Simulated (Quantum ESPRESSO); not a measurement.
# RbH: band edges, effective masses and transport, part 4 of 5

Wanted: the gap, valleys, effective masses and constant-relaxation-time transport of RbH.

Quantum ESPRESSO 7.5; DFT LDA, scalar-relativistic, plane waves, PseudoDojo norm-conserving pseudopotentials.

So far, gap on the ground-state mesh (eV): step 2 (a first look on a coarse mesh) 2.54; step 3 (relaxing cell and atoms, occupations fixed, SCF threshold …) 2.43. The relaxed cell has a = 5.786 Å (conventional setting).

The database entry behind the starting cell differs from later determinations by our own check (0.1 to 0.3 % short, probably kX units), so it need not match the best structure at ambient conditions.

### 6. Bands along a path

The levels are followed along a path through the zone.

A path through the symmetry points, for the eye.

File bands.in:

```
&CONTROL
  verbosity = 'high'
  calculation = 'bands'
  prefix      = 'x'
  outdir      = './tmp'
  pseudo_dir  = './pseudo'
/
&SYSTEM
  nbnd = 13
  ibrav       = 0
  nat         = 2
  ntyp        = 2
  ecutwfc     = 74.0
  occupations = 'fixed'
/
&ELECTRONS
  diago_full_acc = .true.
  diago_thr_init = 1.0d-9
  conv_thr         = 1.0d-12
  mixing_beta      = 0.7
  electron_maxstep = 100
/
ATOMIC_SPECIES
 Rb     85.4678  Rb.upf
 H       1.0080  H.upf
CELL_PARAMETERS angstrom
     0.000000000    2.892979082    2.892979082
     2.892979082    0.000000000    2.892979082
     2.892979082    2.892979082    0.000000000
ATOMIC_POSITIONS crystal
 Rb     0.000000000   0.000000000   0.000000000
 H      0.500000000   0.500000000   0.500000000
K_POINTS crystal
 50
   0.000000000  0.000000000  0.000000000 1
   0.062500000  0.000000000  0.062500000 1
   0.125000000  0.000000000  0.125000000 1
   0.187500000  0.000000000  0.187500000 1
   0.250000000  0.000000000  0.250000000 1
   0.312500000  0.000000000  0.312500000 1
   0.375000000  0.000000000  0.375000000 1
   0.437500000  0.000000000  0.437500000 1
      [... 42 more points cut here ...]
```

Run with:

```sh
$ OMP_NUM_THREADS=1 mpirun -n 4 pw.x -nk 4 -in bands.in > bands.out
```

Output:

```text
[banner, memory and clock lines left out]
Program PWSCF v.7.5

     Atomic positions and unit cell read from directory:
     ./tmp/x.save/

     Message from routine setup:
     using ibrav=0 with symmetry is DISCOURAGED, use correct ibrav instead

     G-vector sticks info

     bravais-lattice index     =            0
     lattice parameter (alat)  =       7.7314  a.u.
     unit-cell volume          =     326.7853 (a.u.)^3
     number of atoms/cell      =            2
     number of atomic types    =            2
     number of electrons       =        10.00
     number of Kohn-Sham states=           13
     kinetic-energy cutoff     =      74.0000  Ry
     charge density cutoff     =     296.0000  Ry
     Exchange-correlation= SLA  PW   NOGX NOGC
                           (   1   4   0   0   0   0   0)

     celldm(1)=   7.731418  celldm(2)=   0.000000  celldm(3)=   0.000000
     celldm(4)=   0.000000  celldm(5)=   0.000000  celldm(6)=   0.000000

     crystal axes: (cart. coord. in units of alat)
               a(1) = (   0.000000   0.707107   0.707107 )
               a(2) = (   0.707107   0.000000   0.707107 )
               a(3) = (   0.707107   0.707107   0.000000 )

     reciprocal axes: (cart. coord. in units 2 pi/alat)
               b(1) = ( -0.707107  0.707107  0.707107 )
               b(2) = (  0.707107 -0.707107  0.707107 )
               b(3) = (  0.707107  0.707107 -0.707107 )

     PseudoPot. # 1 for Rb read from file:
     ./pseudo/Rb.upf
     Pseudo is Norm-conserving + core correction, Zval =  9.0
     Using radial grid of 2226 points,  6 beta functions with:
                l(1) =   0
                l(2) =   0
                l(3) =   1
                l(4) =   1
                l(5) =   2
                l(6) =   2

     PseudoPot. # 2 for H  read from file:
     ./pseudo/H.upf
     Pseudo is Norm-conserving, Zval =  1.0
     Using radial grid of 1180 points,  3 beta functions with:
                l(1) =   0
                l(2) =   0
                l(3) =   1

     atomic species   valence    mass     pseudopotential
     Rb                9.00    85.46780     Rb( 1.00)
     H                 1.00     1.00800     H ( 1.00)

     48 Sym. Ops., with inversion, found

   Cartesian axes

     site n.     atom                  positions (alat units)
         1        Rb     tau(   1) = (   0.0000000   0.0000000   0.0000000  )
         2        H      tau(   2) = (   0.7071068   0.7071068   0.7071068  )

   Crystallographic axes

     site n.     atom                  positions (cryst. coord.)
         1        Rb     tau(   1) = (  0.0000000  0.0000000  0.0000000  )
         2        H      tau(   2) = (  0.5000000  0.5000000  0.5000000  )

     number of k points=    50
                       cart. coord. in units 2pi/alat
        k(    1) = (   0.0000000   0.0000000   0.0000000), wk =   0.0400000
        k(    2) = (   0.0000000   0.0883883   0.0000000), wk =   0.0400000
        k(    3) = (   0.0000000   0.1767767   0.0000000), wk =   0.0400000
        k(    4) = (  -0.0000000   0.2651650   0.0000000), wk =   0.0400000
        k(    5) = (   0.0000000   0.3535534   0.0000000), wk =   0.0400000
        k(    6) = (   0.0000000   0.4419417  -0.0000000), wk =   0.0400000
        [...]

                       cryst. coord.
        k(    1) = (   0.0000000   0.0000000   0.0000000), wk =   0.0400000
        k(    2) = (   0.0625000   0.0000000   0.0625000), wk =   0.0400000
        k(    3) = (   0.1250000   0.0000000   0.1250000), wk =   0.0400000
        k(    4) = (   0.1875000   0.0000000   0.1875000), wk =   0.0400000
        k(    5) = (   0.2500000   0.0000000   0.2500000), wk =   0.0400000
        k(    6) = (   0.3125000   0.0000000   0.3125000), wk =   0.0400000
        [...]

     Dense  grid:    27989 G-vectors     FFT dimensions: (  45,  45,  45)

     Dynamical RAM for                 wfc:       0.70 MB

     Dynamical RAM for     wfc (w. buffer):       0.70 MB

     Dynamical RAM for           str. fact:       0.85 MB

     Dynamical RAM for           local pot:       0.00 MB

     Dynamical RAM for          nlocal pot:       1.23 MB

     Dynamical RAM for                qrad:       2.76 MB

     Dynamical RAM for          rho,v,vnew:       3.37 MB

     Dynamical RAM for           G-vectors:       1.82 MB

     Dynamical RAM for          h,s,v(r/c):       0.03 MB

     Dynamical RAM for          <psi|beta>:       0.00 MB

     Dynamical RAM for                 psi:       1.39 MB

     Dynamical RAM for                hpsi:       1.39 MB

     Dynamical RAM for      wfcinit/wfcrot:       1.40 MB

     The potential is recalculated from file :
     ./tmp/x.save/charge-density

     Starting wfcs are    6 randomized atomic wfcs +    7 random wfcs

     Band Structure Calculation
     Davidson diagonalization with overlap

     Computing kpt #:     1  of    13 on this pool

     Computing kpt #:     2  of    13 on this pool

     Computing kpt #:     3  of    13 on this pool

     Computing kpt #:     4  of    13 on this pool

     Computing kpt #:     5  of    13 on this pool

     Computing kpt #:     6  of    13 on this pool

     Computing kpt #:     7  of    13 on this pool

     Computing kpt #:     8  of    13 on this pool

     Computing kpt #:     9  of    13 on this pool

     Computing kpt #:    10  of    13 on this pool

     Computing kpt #:    11  of    13 on this pool

     Computing kpt #:    12  of    13 on this pool

     Computing kpt #:    13  of    13 on this pool

     ethr =  1.00E-09,  avg # of iterations = 34.6

     End of band structure calculation

          k = 0.0000 0.0000 0.0000 (  3527 PWs)   bands (ev):

   -23.1904  -6.9877  -6.9877  -6.9877   0.6399   9.6061   9.6061   9.6061
    10.0735  11.6960  11.6960  13.7765  14.7755

          k = 0.0000 0.0884 0.0000 (  3515 PWs)   bands (ev):

   -23.1871  -7.0211  -6.9971  -6.9971   0.7346   9.4079   9.6492   9.6492
     9.8541  11.3963  11.7428  14.1003  14.8920

          k = 0.0000 0.1768 0.0000 (  3539 PWs)   bands (ev):

   -23.1775  -7.1113  -7.0239  -7.0239   0.9928   8.9488   9.1618   9.7819
     9.7819  11.2399  11.8806  14.9340  15.2175

          k =-0.0000 0.2652 0.0000 (  3531 PWs)   bands (ev):

   -23.1632  -7.2343  -7.0636  -7.0636   1.3404   8.3754   8.4238  10.0124
    10.0124  11.4048  12.1007  15.6592  15.6592

     [... levels at further points cut ...]
          k = 0.0000 0.7071 0.0000 (  3490 PWs)   bands (ev):

   -23.1023  -7.6352  -7.2290  -7.2290   1.8721   6.9978   8.4283  12.1989
    12.1989  12.7366  13.3388  13.9157  13.9157

     XML data file, pseudopotentials, collected wavefunctions
```

Run time: 9.2 s. Hardware: 4 MPI ranks of Arm Neoverse V1, shared host; peak memory 0.08 GiB; 37 s of CPU time.

The electronic bands at the labelled points (eV, zero at the Fermi or highest occupied level of the dense run; v1 is the highest filled band, c1 the lowest empty one):

```tsv
point	v1	c1	c2	c3	c4
Γ	-2.32	6.65	6.65	6.65	7.12
X	-1.08	4.04	5.47	9.24	9.24
U	-0.67	4.04	5.07	7.54	7.93
jump to K	-0.67	4.04	5.07	7.54	7.93
Γ	-2.32	6.65	6.65	6.65	7.12
L	0.00	2.43	6.03	6.03	8.17
W	-0.63	4.69	4.69	6.12	10.33
X	-1.08	4.04	5.47	9.24	9.24
```

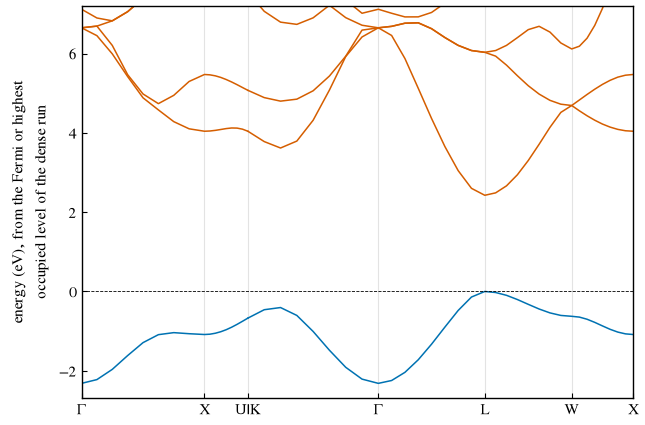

Electronic bands along the path; lines of filled and empty bands in two colours.

The path shows a direct gap of 2.43 eV (valence top at L, conduction bottom at L).

### 7. Effective masses

The curvature is taken from levels at small steps around each extremum, in 13 directions and at two step lengths.

Edit bands.in of step 6 so:

```diff
@@ -33,11 +33,11 @@
 K_POINTS crystal
- 50
-   0.000000000  0.000000000  0.000000000 1
-   0.062500000  0.000000000  0.062500000 1
-   0.125000000  0.000000000  0.125000000 1
-   0.187500000  0.000000000  0.187500000 1
-   0.250000000  0.000000000  0.250000000 1
-   0.312500000  0.000000000  0.312500000 1
-   0.375000000  0.000000000  0.375000000 1
-   0.437500000  0.000000000  0.437500000 1
-      [... 42 more points cut here ...]
+ 106
+   0.000000000  0.000000000 -0.500000000 1
+   0.000000000  0.018417277 -0.481582723 1
+   0.018417277  0.000000000 -0.481582723 1
+   0.018417277  0.018417277 -0.500000000 1
+   0.013022981  0.013022981 -0.473954037 1
+  -0.013022981  0.013022981 -0.500000000 1
+   0.013022981  0.026045963 -0.486977019 1
+  -0.013022981  0.000000000 -0.486977019 1
+      [... 98 more points cut here ...]
```

Output:

```text
[banner, memory and clock lines left out]
Program PWSCF v.7.5

     Atomic positions and unit cell read from directory:
     ./tmp/x.save/

     Message from routine setup:
     using ibrav=0 with symmetry is DISCOURAGED, use correct ibrav instead

     G-vector sticks info

     bravais-lattice index     =            0
     lattice parameter (alat)  =       7.7314  a.u.
     unit-cell volume          =     326.7853 (a.u.)^3
     number of atoms/cell      =            2
     number of atomic types    =            2
     number of electrons       =        10.00
     number of Kohn-Sham states=           13
     kinetic-energy cutoff     =      74.0000  Ry
     charge density cutoff     =     296.0000  Ry
     Exchange-correlation= SLA  PW   NOGX NOGC
                           (   1   4   0   0   0   0   0)

     celldm(1)=   7.731418  celldm(2)=   0.000000  celldm(3)=   0.000000
     celldm(4)=   0.000000  celldm(5)=   0.000000  celldm(6)=   0.000000

     crystal axes: (cart. coord. in units of alat)
               a(1) = (   0.000000   0.707107   0.707107 )
               a(2) = (   0.707107   0.000000   0.707107 )
               a(3) = (   0.707107   0.707107   0.000000 )

     reciprocal axes: (cart. coord. in units 2 pi/alat)
               b(1) = ( -0.707107  0.707107  0.707107 )
               b(2) = (  0.707107 -0.707107  0.707107 )
               b(3) = (  0.707107  0.707107 -0.707107 )

     PseudoPot. # 1 for Rb read from file:
     ./pseudo/Rb.upf
     Pseudo is Norm-conserving + core correction, Zval =  9.0
     Using radial grid of 2226 points,  6 beta functions with:
                l(1) =   0
                l(2) =   0
                l(3) =   1
                l(4) =   1
                l(5) =   2
                l(6) =   2

     PseudoPot. # 2 for H  read from file:
     ./pseudo/H.upf
     Pseudo is Norm-conserving, Zval =  1.0
     Using radial grid of 1180 points,  3 beta functions with:
                l(1) =   0
                l(2) =   0
                l(3) =   1

     atomic species   valence    mass     pseudopotential
     Rb                9.00    85.46780     Rb( 1.00)
     H                 1.00     1.00800     H ( 1.00)

     48 Sym. Ops., with inversion, found

   Cartesian axes

     site n.     atom                  positions (alat units)
         1        Rb     tau(   1) = (   0.0000000   0.0000000   0.0000000  )
         2        H      tau(   2) = (   0.7071068   0.7071068   0.7071068  )

   Crystallographic axes

     site n.     atom                  positions (cryst. coord.)
         1        Rb     tau(   1) = (  0.0000000  0.0000000  0.0000000  )
         2        H      tau(   2) = (  0.5000000  0.5000000  0.5000000  )

     number of k points=   106
                       cart. coord. in units 2pi/alat
        k(    1) = (  -0.3535534  -0.3535534   0.3535534), wk =   0.0188679
        k(    2) = (  -0.3275074  -0.3535534   0.3535534), wk =   0.0188679
        k(    3) = (  -0.3535534  -0.3275074   0.3535534), wk =   0.0188679
        k(    4) = (  -0.3535534  -0.3535534   0.3795994), wk =   0.0188679
        k(    5) = (  -0.3351361  -0.3351361   0.3535534), wk =   0.0188679
        k(    6) = (  -0.3351361  -0.3719707   0.3535534), wk =   0.0188679
        [...]

                       cryst. coord.
        k(    1) = (  -0.0000000  -0.0000000  -0.5000000), wk =   0.0188679
        k(    2) = (  -0.0000000   0.0184173  -0.4815827), wk =   0.0188679
        k(    3) = (   0.0184173  -0.0000000  -0.4815827), wk =   0.0188679
        k(    4) = (   0.0184173   0.0184173  -0.5000000), wk =   0.0188679
        k(    5) = (   0.0130230   0.0130230  -0.4739540), wk =   0.0188679
        k(    6) = (  -0.0130230   0.0130230  -0.5000000), wk =   0.0188679
        [...]

     Dense  grid:    27989 G-vectors     FFT dimensions: (  45,  45,  45)

     Dynamical RAM for                 wfc:       0.70 MB

     Dynamical RAM for     wfc (w. buffer):       0.70 MB

     Dynamical RAM for           str. fact:       0.85 MB

     Dynamical RAM for           local pot:       0.00 MB

     Dynamical RAM for          nlocal pot:       1.23 MB

     Dynamical RAM for                qrad:       2.76 MB

     Dynamical RAM for          rho,v,vnew:       3.37 MB

     Dynamical RAM for           G-vectors:       1.82 MB

     Dynamical RAM for          h,s,v(r/c):       0.03 MB

     Dynamical RAM for          <psi|beta>:       0.00 MB

     Dynamical RAM for                 psi:       1.39 MB

     Dynamical RAM for                hpsi:       1.39 MB

     Dynamical RAM for      wfcinit/wfcrot:       1.40 MB

     The potential is recalculated from file :
     ./tmp/x.save/charge-density

     Starting wfcs are    6 randomized atomic wfcs +    7 random wfcs

     Band Structure Calculation
     Davidson diagonalization with overlap

     Computing kpt #:     1  of    27 on this pool

     Computing kpt #:     2  of    27 on this pool

     Computing kpt #:     3  of    27 on this pool

     Computing kpt #:     4  of    27 on this pool

     Computing kpt #:     5  of    27 on this pool

     Computing kpt #:     6  of    27 on this pool

     Computing kpt #:     7  of    27 on this pool

     Computing kpt #:     8  of    27 on this pool

     Computing kpt #:     9  of    27 on this pool

     Computing kpt #:    10  of    27 on this pool

     Computing kpt #:    11  of    27 on this pool

     Computing kpt #:    12  of    27 on this pool

     Computing kpt #:    13  of    27 on this pool

     Computing kpt #:    14  of    27 on this pool

     Computing kpt #:    15  of    27 on this pool

     Computing kpt #:    16  of    27 on this pool

[...]
Computing kpt #:    20  of    27 on this pool

     Computing kpt #:    21  of    27 on this pool

     Computing kpt #:    22  of    27 on this pool

     Computing kpt #:    23  of    27 on this pool

     Computing kpt #:    24  of    27 on this pool

     Computing kpt #:    25  of    27 on this pool

     Computing kpt #:    26  of    27 on this pool

     Computing kpt #:    27  of    27 on this pool

     ethr =  1.00E-09,  avg # of iterations = 38.5

     End of band structure calculation

          k =-0.3536-0.3536 0.3536 (  3498 PWs)   bands (ev):

   -23.1235  -7.7470  -7.0697  -7.0697   2.9567   5.3825   8.9879   8.9879
    11.1224  13.2876  13.2876  14.2217  16.3223

          k =-0.3275-0.3536 0.3536 (  3514 PWs)   bands (ev):

   -23.1235  -7.7451  -7.0716  -7.0697   2.9480   5.3966   8.9784   8.9941
    11.1295  13.2524  13.2978  14.2157  16.3369

          k =-0.3536-0.3275 0.3536 (  3514 PWs)   bands (ev):

   -23.1235  -7.7451  -7.0716  -7.0697   2.9480   5.3966   8.9784   8.9941
    11.1295  13.2524  13.2978  14.2157  16.3369

          k =-0.3536-0.3536 0.3796 (  3514 PWs)   bands (ev):

   -23.1235  -7.7451  -7.0716  -7.0697   2.9480   5.3966   8.9784   8.9941
    11.1295  13.2524  13.2978  14.2157  16.3369

     [... levels at further points cut ...]
          k =-0.3235-0.3836 0.3235 (  3518 PWs)   bands (ev):

   -23.1231  -7.7408  -7.0779  -7.0726   2.9333   5.4295   8.9274   9.0200
    11.1864  13.2436  13.2934  14.1472  16.3199

     XML data file, pseudopotentials, collected wavefunctions
```

Wall time 18 s (4 MPI ranks); peak memory 0.08 GiB.

Numbers from this step:

```yaml
gap: 2.426 eV
least_direct_gap_at_the_extrema: 2.426 eV
```

Principal masses from central differences at 0.008 and 0.03 1/Å; none where several bands meet, where no mass tensor could be fitted or where the gap at the point is too small for a parabola; 0.04 and 0.08 1/Å away from Γ, extrapolated to zero step, since the plane-wave count jumps with k. Band extrema:

```tsv
band	point	k1	k2	k3	valleys in the zone	degeneracy	E - E_VBM (eV)	direct gap there (eV)	m1 (m_e)	m2 (m_e)	m3 (m_e)	DOS mass of one valley (m_e)	conductivity mass (m_e)	non-parabolicity (1/eV)
conduction	L	0	0	-0.5	4	1	2.426	2.426	0.286	0.573	0.573	0.454	0.429	-
valence	L	0	0	-0.5	4	1	0	2.426	0.352	1.35	1.35	0.863	0.695	-
```

Cartesian directions of the cell. Directional masses, by row:

```tsv
band	point	branch from the edge	offset from the edge (eV)	m along 100 (m_e)	m along 010 (m_e)	m along 001 (m_e)	m along 110 (m_e)	m along 101 (m_e)	m along 011 (m_e)	m along 111 (m_e)
conduction	L	1	0	0.429	0.429	0.429	0.343	0.573	0.573	0.515
valence	L	1	0	0.695	0.695	0.695	0.468	1.35	1.35	1.03
```

The band alignment (eV, zero at the valence-band maximum):

```tsv
	energy (eV)
conduction L	2.43
valence L	0.00
```

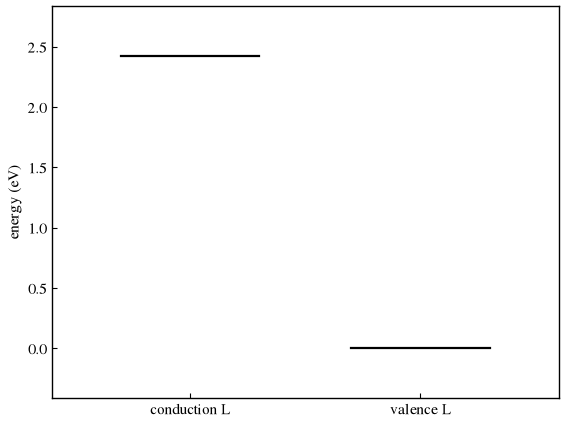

Band alignment.

The refined gap is 2.426 eV, within a few meV of the value on the ground-state mesh.

(Continued in part 5 of 5.)

[Launcher and loader lines and one remark on files are left out of these logs.]

[Logs are printed without paths, hosts, clocks, repeated set-up lines and the standing remarks that a program may print on its own settings, such as how far it seeks lower states.]

[Hosts, paths, dates, database ids (printed as entryN), source tags and the programs' standing remarks are cut or masked in the printed files.]
